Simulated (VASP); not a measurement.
# Band structure of CdTe by PBE and TB-mBJ

CdTe in the cubic space group F4̄3m, with a = 6.509 Å. The same cell and path were run with PBE and TB-mBJ in VASP. Each set has its zero at its own valence-band top.

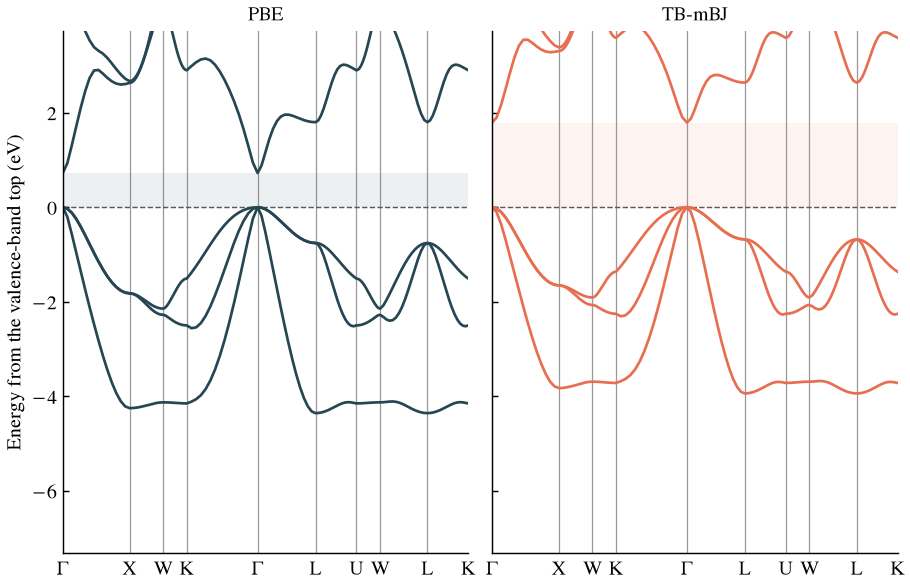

```
functional  gap on the path (eV)  smallest vertical gap (eV)  valence top  conduction bottom
       PBE                  0.72                        0.72            Γ                  Γ
    TB-mBJ                  1.79                        1.79            Γ                  Γ
```

TB-mBJ gives the widest gap on this path, 1.79 eV, and PBE the narrowest, 0.72 eV: 1.07 eV apart. Both band edges stay at the same points. Spin–orbit coupling is left out; with Te in the crystal it would split and shift some of these bands, gaps included.

Unless a measurement is named, the values are calculated.

What the underlying runs cost (VASP, SCF and bands, CdTe, 2 atoms, k-mesh 5×5×5, cutoff 400 eV), all on 2 MPI ranks of AMD EPYC 9R14 (Zen 4), shared host:

| level | wall time |
| --- | --- |
| PBE+D3(BJ) | 36 s |
| TB-mBJ | 84 s |
